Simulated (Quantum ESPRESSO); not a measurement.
## InP (F-43m): phonons by level of theory

Aim: how far do the phonons of InP (F-43m) hang on the functional and the potentials?

Program: Quantum ESPRESSO 7.5. Level of theory: DFT LDA, scalar-relativistic, plane waves, PseudoDojo norm-conserving pseudopotentials. Results are calculated unless marked as measured.

**Measured values to reproduce.**

For InP, zinc blende (B3) (undoped (001) wafer, vertical gradient freeze, not indented), “Effect of the Indentation Load on the Raman Spectra of the InP Crystal” (2022, pmc:9331096) gives, by confocal micro-Raman, 532 nm: Raman mode (TO) 306.9 ± 0.3 cm⁻¹ [TO mode is forbidden in backscattering from a (001) surface, so the line is weak].

The database entry behind the starting cell differs from later determinations by our own check (0.1 to 0.3 % short, probably kX units), so it need not match the best structure at ambient conditions.

## 1. The starting structure

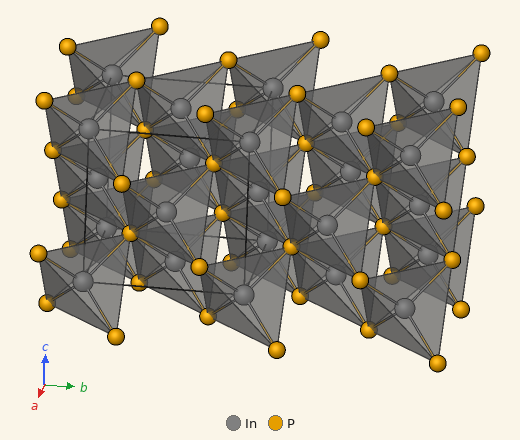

Start, viewed slightly off an axis; indium grey, phosphorus orange. 1×2×1 cells are drawn. This picture shows the conventional cell, with its axes. Some periodic images of atoms are drawn too.

Coordinates:

```cif
data_structure
_symmetry_space_group_name_H-M 'P 1'
_symmetry_Int_Tables_number 1
_cell_length_a 4.1444
_cell_length_b 4.1444
_cell_length_c 4.1444
_cell_angle_alpha 60.000
_cell_angle_beta 60.000
_cell_angle_gamma 60.000
_cell_volume 50.33
loop_
_atom_site_label
_atom_site_type_symbol
_atom_site_fract_x
_atom_site_fract_y
_atom_site_fract_z
_atom_site_occupancy
In1 In 0.00000 0.00000 0.00000 1
P2 P 0.25000 0.25000 0.25000 1
```

## 2. A probe with smearing

Before anything dear is run, a loose run with smearing shows whether this is a metal and how far the cell is from rest.

probe.in

```
&control
   calculation = 'scf'
   prefix = 'x'
   outdir = './tmp'
   pseudo_dir = './pseudo'
   tprnfor = .true.
   tstress = .true.
   verbosity = 'high'
/
&system
   ibrav = 0
   nat = 2
   ntyp = 2
   ecutwfc = 70.0
   occupations = 'smearing'
   smearing = 'gaussian'
   degauss = 0.01
/
&electrons
   conv_thr = 1.0d-07
   mixing_beta = 0.7
   electron_maxstep = 100
/
ATOMIC_SPECIES
 In    114.8180  In.upf
 P      30.9738  P.upf
CELL_PARAMETERS angstrom
     0.000000000    2.930500000    2.930500000
     2.930500000    0.000000000    2.930500000
     2.930500000    2.930500000    0.000000000
ATOMIC_POSITIONS crystal
 In     0.000000000   0.000000000   0.000000000
 P      0.250000000   0.250000000   0.250000000
K_POINTS automatic
 6 6 6 0 0 0
```

Started as:

```bash
$ OMP_NUM_THREADS=1 mpirun -n 4 pw.x -nk 4 -in probe.in > probe.out
```

The log of the run:

```text
[banners, grids, parts of the stress and lines that vanish by symmetry left out]
Program PWSCF v.7.5
     Message from routine setup:
     using ibrav=0 with symmetry is DISCOURAGED, use correct ibrav instead
[...]
kinetic-energy cutoff     =      70.0000  Ry
     charge density cutoff     =     280.0000  Ry
     scf convergence threshold =      1.0E-07
[...]
Exchange-correlation= SLA  PW   NOGX NOGC
                           (   1   4   0   0   0   0   0)
[...]
24 Sym. Ops. (no inversion) found
[...]
(     0          1          0      )
                  (     0          0          1      )
[...]
( -0.0000000  1.0000000  0.0000000 )
                  ( -0.0000000  0.0000000  1.0000000 )
[...]
(     1          0         -1      )
                  (     0          0         -1      )
[...]
(  0.0000000  1.0000000 -0.0000000 )
[...]
(     1         -1          0      )
                  (     0         -1          0      )
[...]
(  0.0000000 -0.0000000  1.0000000 )
                  (  0.0000000 -1.0000000  0.0000000 )
[...]
number of k points=    16  Gaussian smearing, width (Ry)=  0.0100
[...]
End of self-consistent calculation
[...]
the Fermi energy is     7.1494 ev
!    total energy              =    -146.43743372 Ry
[...]
convergence has been achieved in   6 iterations
[...]
atom    1 type  1   force =     0.00000000    0.00000000    0.00000000
     atom    2 type  2   force =     0.00000000    0.00000000    0.00000000
[...]
Total force =     0.000000     Total SCF correction =     0.000000
[...]
total   stress  (Ry/bohr**3)                   (kbar)     P=      -13.92
[...]
XML data file, charge density, pseudopotentials, collected wavefunctions

   JOB DONE.
```

It took 8.4 s on 4 MPI ranks of Intel Xeon at 2.50GHz (Skylake/Cascade Lake), shared host.

Read from the output:

```
volume per atom   : 25.17 Å³
pressure          : -1.392 GPa
gap on the k-mesh : 0.4831 eV
```

A gap of 0.48 eV opens on this mesh, so the crystal is taken as an insulator; the start stands at -1.4 GPa.

## 3. Relaxing the cell and atoms

The relaxation runs at a cutoff a fifth above that of the response, since stress converges more slowly with the basis than frequencies do. Forces and stress are brought to rest with tight thresholds.

relax.in

```
&control
   calculation = 'vc-relax'
   prefix = 'x'
   outdir = './tmp'
   pseudo_dir = './pseudo'
   tprnfor = .true.
   tstress = .true.
   forc_conv_thr = 2.0d-05
   etot_conv_thr = 1.0d-07
   nstep = 40
/
&system
   ibrav = 0
   nat = 2
   ntyp = 2
   ecutwfc = 84
   occupations = 'fixed'
   nbnd = 11
/
&electrons
   conv_thr = 1.0d-11
   mixing_beta = 0.7
   electron_maxstep = 100
/
&ions
/
&cell
   press_conv_thr = 0.2
/
ATOMIC_SPECIES
 In    114.8180  In.upf
 P      30.9738  P.upf
CELL_PARAMETERS angstrom
     0.000000000    2.930500000    2.930500000
     2.930500000    0.000000000    2.930500000
     2.930500000    2.930500000    0.000000000
ATOMIC_POSITIONS crystal
 In     0.000000000   0.000000000   0.000000000
 P      0.250000000   0.250000000   0.250000000
K_POINTS automatic
 10 10 10 0 0 0
```

Started as:

```bash
$ OMP_NUM_THREADS=1 mpirun -n 4 pw.x -nk 4 -in relax.in > relax.out
```

The log of the run:

```text
[banners, grids, parts of the stress and lines that vanish by symmetry left out]
[banner, memory and clock lines left out]
Program PWSCF v.7.5

[...]
kinetic-energy cutoff     =      84.0000  Ry
     charge density cutoff     =     336.0000  Ry
     scf convergence threshold =      1.0E-11
[...]
energy convergence thresh.=      1.0E-07
     force convergence thresh. =      2.0E-05
     press convergence thresh. =      2.0E-01
     Exchange-correlation= SLA  PW   NOGX NOGC
                           (   1   4   0   0   0   0   0)
[...]
24 Sym. Ops. (no inversion) found
[...]
number of k points=    47
[...]
End of self-consistent calculation
[...]
highest occupied, lowest unoccupied level (ev):     6.8815    7.3682
!    total energy              =    -146.43854407 Ry
[...]
convergence has been achieved in  11 iterations
[...]
atom    1 type  1   force =     0.00000000    0.00000000    0.00000000
     atom    2 type  2   force =     0.00000000    0.00000000   -0.00000000
     Total force =     0.000000     Total SCF correction =     0.000000
[...]
total   stress  (Ry/bohr**3)                   (kbar)     P=      -13.41
[...]
number of bfgs steps    =   0
[...]
CELL_PARAMETERS (angstrom)
[...]
ATOMIC_POSITIONS (crystal)
In               0.0000000000        0.0000000000        0.0000000000
P                0.2500000000        0.2500000000        0.2500000000
[...]
New effective cutoffs (rho, wfc):  337.52   84.38
[...]
End of self-consistent calculation
[...]
highest occupied, lowest unoccupied level (ev):     6.9697    7.4940
!    total energy              =    -146.43871995 Ry
[...]
convergence has been achieved in   7 iterations
[...]
atom    1 type  1   force =     0.00000000    0.00000000    0.00000000
     atom    2 type  2   force =     0.00000000    0.00000000    0.00000000
     Total force =     0.000000     Total SCF correction =     0.000000
[...]
total   stress  (Ry/bohr**3)                   (kbar)     P=       -8.89
[...]
number of bfgs steps    =   1
[...]
CELL_PARAMETERS (angstrom)
[...]
ATOMIC_POSITIONS (crystal)
In               0.0000000000       -0.0000000000        0.0000000000
P                0.2500000000        0.2500000000        0.2500000000
[...]
New effective cutoffs (rho, wfc):  339.85   84.96
[...]
End of self-consistent calculation
[...]
highest occupied, lowest unoccupied level (ev):     7.1038    7.6845
!    total energy              =    -146.43884637 Ry
[...]
convergence has been achieved in   8 iterations
[...]
atom    1 type  1   force =     0.00000000   -0.00000000   -0.00000000
     atom    2 type  2   force =    -0.00000000    0.00000000    0.00000000
     Total force =     0.000000     Total SCF correction =     0.000000
[...]
total   stress  (Ry/bohr**3)                   (kbar)     P=       -1.80
[...]
number of bfgs steps    =   2
[...]
CELL_PARAMETERS (angstrom)
[...]
ATOMIC_POSITIONS (crystal)
[...]
New effective cutoffs (rho, wfc):  340.44   85.11
[...]
End of self-consistent calculation
[...]
highest occupied, lowest unoccupied level (ev):     7.1379    7.7329
!    total energy              =    -146.43885158 Ry
[...]
convergence has been achieved in   7 iterations
[...]
atom    1 type  1   force =    -0.00000000   -0.00000000   -0.00000000
     atom    2 type  2   force =     0.00000000   -0.00000000   -0.00000000
     Total force =     0.000000     Total SCF correction =     0.000000
[...]
total   stress  (Ry/bohr**3)                   (kbar)     P=        0.04
[...]
number of bfgs steps    =   3
[...]
small trust_radius: resetting bfgs history
[...]
CELL_PARAMETERS (angstrom)
[...]
ATOMIC_POSITIONS (crystal)
[...]
New effective cutoffs (rho, wfc):  340.43   85.11
[...]
End of self-consistent calculation
[...]
highest occupied, lowest unoccupied level (ev):     7.1376    7.7325
!    total energy              =    -146.43885158 Ry
[...]
convergence has been achieved in   3 iterations
[...]
atom    1 type  1   force =     0.00000000    0.00000000    0.00000000
     atom    2 type  2   force =     0.00000000    0.00000000    0.00000000
     Total force =     0.000000     Total SCF correction =     0.000000
[...]
total   stress  (Ry/bohr**3)                   (kbar)     P=        0.03
[...]
bfgs converged in   5 scf cycles and   4 bfgs steps
[...]
End of BFGS Geometry Optimization
     Final enthalpy           =    -146.4388515834 Ry
     File ./tmp/x.bfgs deleted, as requested
[...]
CELL_PARAMETERS (angstrom)
[...]
ATOMIC_POSITIONS (crystal)
In               0.0000000000        0.0000000000        0.0000000000
P                0.2500000000        0.2500000000        0.2500000000
[...]
Final scf calculation at the relaxed structure.
[...]
kinetic-energy cutoff     =      84.0000  Ry
     charge density cutoff     =     336.0000  Ry
     scf convergence threshold =      1.0E-13
[...]
press convergence thresh. =      2.0E-01
     Exchange-correlation= SLA  PW   NOGX NOGC
                           (   1   4   0   0   0   0   0)
[...]
24 Sym. Ops. (no inversion) found
[...]
number of k points=    47
[...]
c_bands:  1 eigenvalues not converged
     c_bands:  1 eigenvalues not converged
     c_bands:  1 eigenvalues not converged
[...]
End of self-consistent calculation
[...]
highest occupied, lowest unoccupied level (ev):     7.1376    7.7325
!    total energy              =    -146.43885035 Ry
[...]
convergence has been achieved in  13 iterations
[...]
atom    1 type  1   force =     0.00000000    0.00000000    0.00000000
     atom    2 type  2   force =     0.00000000    0.00000000    0.00000000
     Total force =     0.000000     Total SCF correction =     0.000000
[...]
total   stress  (Ry/bohr**3)                   (kbar)     P=        0.02
[...]
XML data file, charge density, pseudopotentials, collected wavefunctions
```

Wall time 2.1 min (4 MPI ranks); 8.5 min of CPU time.

The steps of the relaxation:

```csv
step,energy less that of the first step (eV),largest force (eV/Å),pressure (GPa),volume (Å³)
1,0.0000,0.0000,-1.34,50.33
2,-0.0024,0.0000,-0.89,49.99
3,-0.0041,0.0000,-0.18,49.48
4,-0.0042,0.0000,0.00,49.35
5,-0.0042,0.0000,0.00,49.35
6,-0.0042,0.0000,0.00,49.35
```

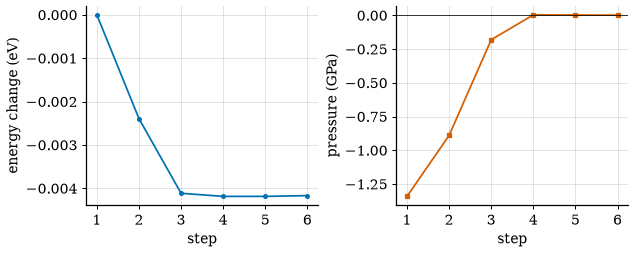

Energy and pressure along the relaxation.

```csv
"conventional cell, symmetrised",before,after,change
a (Å),5.861,5.823,-0.7 %
b (Å),5.861,5.823,-0.7 %
c (Å),5.861,5.823,-0.7 %
volume (Å³/atom),25.17,24.68,-2.0 %
```

The relaxed structure:

```
In P
1.0
     0.00000    2.91129    2.91129
     2.91129    0.00000    2.91129
     2.91129    2.91129    0.00000
In P
1 1
Direct
  0.00000 0.00000 0.00000
  0.25000 0.25000 0.25000
```

The last row of the table of steps is pw.x's closing run on a basis chosen anew for the final cell, so its energy can jump.

This step gave:

```yaml
volume_per_atom: 24.68 Å³
pressure: 0.002 GPa
gap_on_the_k_mesh: 0.5949 eV
```

The volume changes by -2.0 % from the cell with which this run began.

## 4. Self-consistent run for the response

Perturbation theory inherits every error of the wavefunctions, so the threshold is set near the limit of the arithmetic. With a gap, occupations are fixed, which also allows the response to an electric field.

scf.in

```
&control
   calculation = 'scf'
   prefix = 'x'
   outdir = './tmp'
   pseudo_dir = './pseudo'
   tprnfor = .true.
   tstress = .true.
/
&system
   ibrav = 0
   nat = 2
   ntyp = 2
   ecutwfc = 70.0
   occupations = 'fixed'
   nbnd = 11
/
&electrons
   conv_thr = 1.0d-12
   mixing_beta = 0.7
   electron_maxstep = 100
/
ATOMIC_SPECIES
 In    114.8180  In.upf
 P      30.9738  P.upf
CELL_PARAMETERS angstrom
     0.000000000    2.911293188    2.911293188
     2.911293188    0.000000000    2.911293188
     2.911293188    2.911293188    0.000000000
ATOMIC_POSITIONS crystal
 In     0.000000000   0.000000000   0.000000000
 P      0.250000000   0.250000000   0.250000000
K_POINTS automatic
 10 10 10 0 0 0
```

Started as:

```bash
$ OMP_NUM_THREADS=1 mpirun -n 4 pw.x -nk 4 -in scf.in > scf.out
```

The log of the run:

```text
[banners, grids, parts of the stress and lines that vanish by symmetry left out]
[banner, memory and clock lines left out]
Program PWSCF v.7.5

[...]
kinetic-energy cutoff     =      70.0000  Ry
     charge density cutoff     =     280.0000  Ry
     scf convergence threshold =      1.0E-12
[...]
Exchange-correlation= SLA  PW   NOGX NOGC
                           (   1   4   0   0   0   0   0)
[...]
24 Sym. Ops. (no inversion) found
[...]
number of k points=    47
[...]
End of self-consistent calculation
[...]
highest occupied, lowest unoccupied level (ev):     7.1376    7.7325
!    total energy              =    -146.43881648 Ry
[...]
convergence has been achieved in  10 iterations
[...]
atom    1 type  1   force =    -0.00000000    0.00000000    0.00000000
     atom    2 type  2   force =     0.00000000   -0.00000000   -0.00000000
     Total force =     0.000000     Total SCF correction =     0.000000
[...]
total   stress  (Ry/bohr**3)                   (kbar)     P=       -0.01
[...]
XML data file, charge density, pseudopotentials, collected wavefunctions
```

Wall time 26 s (4 MPI ranks).

This step gave:

```
pressure : -0.001 GPa
```

The cell stands at -0.001 GPa, close enough for phonons.

[end of part 1 of 4]

[Host names and launcher messages were left out of these logs when they were recorded.]

[Logs are printed without paths, hosts, clocks, repeated set-up lines and the standing remarks that a program may print on its own settings, such as how far it seeks lower states.]

[Hosts, paths, dates, database ids (printed as entryN), source tags and the programs' standing remarks are cut or masked in the printed files.]
